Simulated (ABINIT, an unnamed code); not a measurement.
# BaF2 (Frankdicksonite): modes at Γ and the response to a field, part 2 of 2

Aim: the zone-centre modes of BaF2 (Frankdicksonite).

ABINIT 10.8.3; DFT LDA, scalar-relativistic, plane waves, PseudoDojo norm-conserving pseudopotentials.

So far. Step 2 (Relaxation): The volume changes by +1.1 % from the cell with which this run began. Step 3 (Ground state): The cell stands at -2.2 GPa: the relaxation ran with a smoothed and higher cutoff and on another k mesh.

### Step 6. A second program

The same cell goes through another code at the same cutoff. The files are of one family, but the unnamed code's library holds files of its own making for some heavy elements, so those for Ba may differ. Its k mesh is centred on Γ.

This step: DFT LDA, scalar-relativistic, plane waves, norm-conserving pseudopotentials of its library (PseudoDojo's, some remade) (unnamed code).

input.yaml reads:

```yaml
crystal:
  lattice:
    - [0.0, 3.0300077287, 3.0300077287]
    - [3.0300077287, 0.0, 3.0300077287]
    - [3.0300077287, 3.0300077287, 0.0]
  atoms:
    - { symbol: Ba, position: [0.0, 0.0, 0.0] }
    - { symbol: F, position: [0.25, 0.25, 0.25] }
    - { symbol: F, position: [0.75, 0.75, 0.75] }
kpoints:
  mp_grid: { grid: [6, 6, 6] }
hamiltonian:
  xc: lda
  pseudopotentials: { kind: nc, accuracy: standard }
scf:
  occupations: { method: fixed }
output:
  eigenvalues: true
basis:
  ecutwfc: 925.187
phonons:
  method: dfpt
  dielectric: true
  rigid_motions: translations
```

On the command line:

```console
$ dft run input.yaml --threads 4 --pin off --max-ram 8192MiB --backend cpu --events-out ev --progress --plain --runs-dir out
```

Log:

```text
Warning: basis.ecutwfc = 925.187 eV is below the records' recommended 1142.878222 eV, and the density's cutoff is lower with it unless basis.ecutrho_ratio is high enough to keep the records' density cutoff: compare with a run at a higher cutoff
Engine: dft, x86_64-unknown-linux-gnu
Pseudopotentials: kind: nc
Pseudopotential: Ba, nc, valence charge 10, recommended cutoff 770 eV (normal), Ba.nc.paw (PseudoDojo's, or run here from an input of PseudoDojo's; its table is named by hamiltonian.pseudopotentials.accuracy)
Pseudopotential: F, nc, valence charge 7, recommended cutoff 1142.878222 eV (normal), F.nc.paw (PseudoDojo's, or run here from an input of PseudoDojo's; its table is named by hamiltonian.pseudopotentials.accuracy)
Functional definition: SPW92
  exchange = slater_x
  correlation = pw_c
Crystal: 3 atoms, lattice volume = 55.637 Å³
Basis set: ecut = 925.187 eV, 3527 PW (Γ), exchange–correlation on 90×90×90 points (8 copies of the dense FFT grid, shifted against one another)
Bands: 16, of which v1, the nominal top of the filled ones, is band 12 counted from 1 (11 counted from 0)
Symmetry: 48 space group operations
k-points: 46 of 216 (irreducible under 4 space group operations, time reversal used)
Non-local potential: Ba, projectors of the file, l = 0: 2, l = 1: 2, l = 2: 2, l = 3: 2
Non-local potential: F, projectors of the file, l = 0: 2, l = 1: 2, l = 2: 1
Initial density: superposition of atomic densities (chi_scale 0.1, normalization cell, long waves kept (reshape's long-wave potential 0.00 eV rms))
Initial wavefunctions: pseudopotential atomic-orbital guess
Functional: x = slater, c = lda
SCF iter   1: F=—  HF=-2111.815855 eV  |F-HF|=—  |Δ(HF+E_count)|=         —  Δρ=1.45e-1  dr2=1.03e1  ethr=3.10e-3  ⟨swp⟩=8.7  Hψ=5294  notcnv=0  defer=63
preconditioner: auto → none  [insulator: Δε(μ)=4.814 eV  Ē_g=13.964 eV  n_scr=14 (ndim 8)  ℏωp=23.4 eV  f_vac=0.000  ε∞_Penn≈3.8]
SCF iter   2: F=—  HF=-2109.766557 eV  |F-HF|=—  |Δ(HF+E_count)|=    2.05e0  Δρ=9.76e-2  dr2=3.51e0  ethr=3.10e-3  ⟨swp⟩=5.6  Hψ=2677  notcnv=0  defer=69
SCF iter   3: F=—  HF=-2108.737263 eV  |F-HF|=—  |Δ(HF+E_count)|=    1.03e0  Δρ=1.15e-2  dr2=1.08e-1  ethr=3.10e-3  ⟨swp⟩=2.9  Hψ=1594  notcnv=0  defer=67
SCF iter   4: F=—  HF=-2108.714175 eV  |F-HF|=—  |Δ(HF+E_count)|=   2.31e-2  Δρ=5.75e-3  dr2=1.32e-2  ethr=4.52e-4  ⟨swp⟩=3.8  Hψ=1777  notcnv=0  defer=76
SCF iter   5: F=—  HF=-2108.711538 eV  |F-HF|=—  |Δ(HF+E_count)|=   2.64e-3  Δρ=1.05e-3  dr2=3.74e-4  ethr=5.50e-5  ⟨swp⟩=3.2  Hψ=1269  notcnv=0  defer=83
SCF iter   6: F=—  HF=-2108.711472 eV  |F-HF|=—  |Δ(HF+E_count)|=   6.56e-5  Δρ=8.73e-5  dr2=1.77e-6  ethr=1.56e-6  ⟨swp⟩=2.1  Hψ=1335  notcnv=0  defer=82
SCF iter   7: F=—  HF=-2108.711537 eV  |F-HF|=—  |Δ(HF+E_count)|=   6.51e-5  Δρ=5.12e-5  dr2=1.11e-6  ethr=7.38e-9  ⟨swp⟩=3.1  Hψ=1564  notcnv=0  defer=78
SCF iter   8: F=—  HF=-2108.711537 eV  |F-HF|=—  |Δ(HF+E_count)|=   2.62e-7  Δρ=1.74e-5  dr2=1.32e-7  ethr=4.62e-9  ⟨swp⟩=2.1  Hψ=1025  notcnv=0  defer=78
SCF iter   9: F=—  HF=-2108.711537 eV  |F-HF|=—  |Δ(HF+E_count)|=   3.79e-8  Δρ=3.58e-6  dr2=5.42e-9  ethr=5.51e-10  ⟨swp⟩=2.0  Hψ=1007  notcnv=0  defer=78
SCF iter  10: F=-2108.711537 eV  HF=-2108.711537 eV  |F-HF|=4.37e-11  |Δ(HF+E_count)|=   1.36e-9  Δρ=4.22e-7  dr2=5.24e-11  ethr=1.00e-12  ⟨swp⟩=18.8  Hψ=10174  notcnv=0
SCF 1 converged in 10 iterations: F = -2108.711537 eV  dr2 = 5.24e-11
NSCF: frozen V_eff on 2 k-points
DFPT response loops at Γ: preconditioner auto → none (the input reference at scf.mixing.eps_inf says where Resta's filter doesn't serve); β = 0.50; Broyden in place of MSR1
SCF converged after 10 iterations
Free energy (F): -2108.711537 eV
Harris-Foulkes:  -2108.711537 eV  (|F-HF|=4.37e-11)
Internal energy: -2108.711537 eV  (E = F + TS)
E sigma→0 (E₀):  -2108.711537 eV
Fermi energy:    3.387133 eV
--- Per-component energies (eV) ---
  E_band       = -91.932210
  E_kinetic    = 1059.210746
  E_local      = -1730.062359  (includes V_loc(G=0)·N_el)
  E_nonlocal   = -39.022682
  E_hartree    = 548.686693
  E_xc         = -475.320072
  E_vxc        = -479.431022  (∫ρ·V_xc dr)
  E_ewald      = -1472.203862
  E_smearing   = -0.000000  (= −TS)
  E_closure    = -0.000000  (closes the sum)
  Σ components = -2108.711537   (vs F -2108.711537, Δ=0.00e0)
--- Band table (eV; the first three rows and the last of 46) ---
  k-point 0: bands = [... 8 lower, 1.6705, 3.2693, 3.2693, 3.2693, 10.1802, 12.8715, 12.8715, 15.3950]
  k-point 1: bands = [... 8 lower, 2.0093, 3.0728, 3.2420, 3.2420, 10.8127, 12.8391, 12.8391, 15.0158]
  k-point 2: bands = [... 8 lower, 2.6540, 2.8069, 3.2240, 3.2240, 11.9311, 12.8369, 12.8369, 14.0330]
  k-point 45: bands = [... 8 lower, 2.6445, 3.0392, 3.1496, 3.2717, 11.0800, 13.3197, 13.5440, 13.9122]
--- Phonons (Γ-DFPT): 2 representative perturbations + reference, on 46 of 216 k-points (Σ response iterations 6) ---
  k mesh reduced under 4 symmetry operations, with k and −k counted as one. Each operation leaves every solved perturbation unchanged. A smaller set is not considered because the run solves the response to a homogeneous field
  ASR residual: 1.110e-3 → 0.000e0 eV/Å²; symmetrization residual: 2.784e-6 eV/Å²
  ASR residual per site (eV/Å²): 1.80e-5 1.11e-3 1.11e-3
  Γ frequencies (cm⁻¹): 0.00 0.00 0.00 194.61 194.61 194.61 252.23 252.23 252.23
  ε∞ (high-frequency dielectric tensor):
        2.455511    -0.000000    -0.000000
        0.000000     2.455511     0.000000
       -0.000000    -0.000000     2.455511
  ε⁰ (static dielectric tensor: ions relaxed, cell fixed):
        7.897425    -0.000000    -0.000000
       -0.000000     7.897425    -0.000000
       -0.000000    -0.000000     7.897425
  ε⁰ − ε∞ (ionic part):
        5.441915    -0.000000    -0.000000
       -0.000000     5.441915    -0.000000
       -0.000000    -0.000000     5.441915
  softest optical mode at Γ: 194.61 cm⁻¹; the repairs (sum rule, projections) moved no ω² at Γ by more than (4.03 cm⁻¹)²
  Born effective charges Z* (e; rows j = field, columns β = displacement):
    site 0:
         2.63355    0.00000    0.00000
         0.00000    2.63355    0.00000
         0.00000   -0.00000    2.63355
    site 1:
        -1.31677   -0.00000    0.00000
        -0.00000   -1.31677   -0.00000
         0.00000    0.00000   -1.31677
    site 2:
        -1.31677   -0.00000   -0.00000
        -0.00000   -1.31677   -0.00000
         0.00000    0.00000   -1.31677
  Z* charge neutrality: 2.957e-5 e pre-enforcement
  k-mesh period / interband length: 25.7 Å / 0.94 Å = 27.28 at k = (0.0000, 0.0000, 0.0000), direct gap 6.911 eV — 14 or more, which is no proof of convergence
  optical modes at Γ without the LO–TO term, one row a degenerate level:
      ω (cm⁻¹)  modes    IR ((D/Å)²/amu)
        194.61      3            16.1289
        252.23      3             0.0000
  optical modes at Γ + LO–TO along q̂ = [1.0000, 0.0000, 0.0000]:
      ω (cm⁻¹)  modes    IR ((D/Å)²/amu)
        194.61      2            10.7526
        252.23      3             0.0000
        349.01      1             5.3763
  optical modes at Γ + LO–TO along q̂ = [0.0000, 1.0000, 0.0000]:
      ω (cm⁻¹)  modes    IR ((D/Å)²/amu)
        194.61      2            10.7526
        252.23      3             0.0000
        349.01      1             5.3763
  optical modes at Γ + LO–TO along q̂ = [0.0000, 0.0000, 1.0000]:
      ω (cm⁻¹)  modes    IR ((D/Å)²/amu)
        194.61      2            10.7526
        252.23      3             0.0000
        349.01      1             5.3763
```

Run time: 15 s. Hardware: 4 threads of Intel Xeon at 2.70GHz, shared host; peak memory 0.84 GiB; 54 s of CPU time.

Numbers from this step:

```
gap on the k-mesh                                : 6.793 eV
sum-rule residual before enforcement             : 0.001110 eV/Å²
miss of the charge sum rule                      : 2.96e-5 e
highest optical zone-centre mode (no LO-TO term) : 252.2 cm⁻¹
lowest optical zone-centre mode                  : 194.6 cm⁻¹
mean high-frequency dielectric constant          : 2.455
largest Born charge in size (third of the trace) : 2.634 e
mean static dielectric constant                  : 7.897
highest mode moved by the LO-TO term             : 349.0 cm⁻¹
```

No LO-TO term; unit eigenvectors of the mass-weighted matrix. The modes at Γ (shares of kinetic energy by element, %):

| mode | frequency (cm⁻¹) | symmetry | Ba % | F % |
| --- | --- | --- | --- | --- |
| 1 | 0.0 | T1u | 78 | 22 |
| 2 | 0.0 | T1u | 78 | 22 |
| 3 | 0.0 | T1u | 78 | 22 |
| 4 | 194.6 | T1u | 22 | 78 |
| 5 | 194.6 | T1u | 22 | 78 |
| 6 | 194.6 | T1u | 22 | 78 |
| 7 | 252.2 | T2g | 0 | 100 |
| 8 | 252.2 | T2g | 0 | 100 |
| 9 | 252.2 | T2g | 0 | 100 |

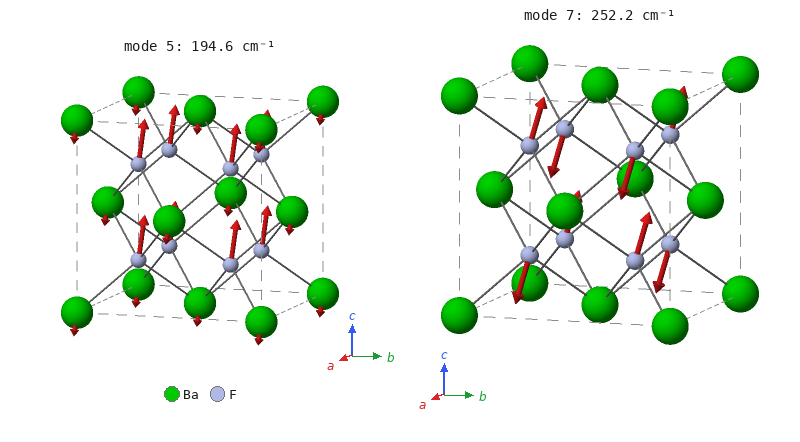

Displacement patterns of modes 5 and 7 at Γ; arrows are exaggerated. Some periodic images of atoms are drawn too.

Transverse modes. Infrared lines, with heights relative to the strongest:

| position (cm⁻¹) | label | IR intensity ((D/Å)²/amu), degenerate modes summed, relative |
| --- | --- | --- |
| 195 | T1u | 100 |
| 252 | T2g | 0.0 |

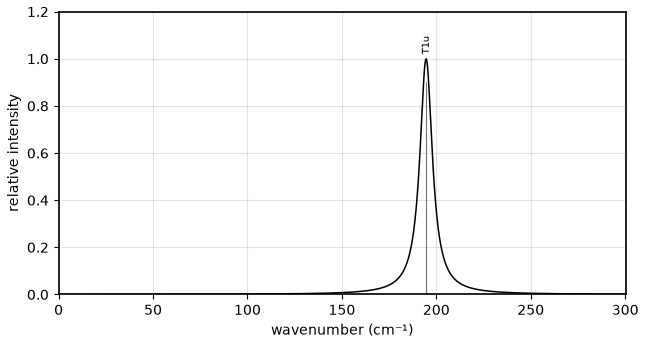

The infrared spectrum, broadened with Lorentzians of width 8 cm⁻¹; bars mark the lines.

### Step 7. Outcome

* space group after relaxation: Fm-3m
* volume per atom: 18.5 Å³
* highest optical zone-centre mode (no LO-TO term) (first level): 252.2 cm⁻¹

The base run prints -2.2 GPa, mostly the error of a finite basis; the relaxation, with a smoothed and higher cutoff, had brought the cell to rest. An error of this size shows a cutoff that is short for these files. These are harmonic frequencies at zero temperature: anharmonic shifts and linewidths and thermal expansion are left out. Spin-orbit coupling is left out, which can matter for the heavy elements here. The unnamed code warns that the cutoff lies 19 % under the one recommended for these files.

[Host names and launcher messages were left out of these logs when they were recorded.]

[Logs are printed without paths, hosts, clocks, repeated set-up lines and the standing remarks that a program may print on its own settings, such as how far it seeks lower states.]

[Hosts, paths, dates, database ids (printed as entryN), source tags and the programs' standing remarks are cut or masked in the printed files.]
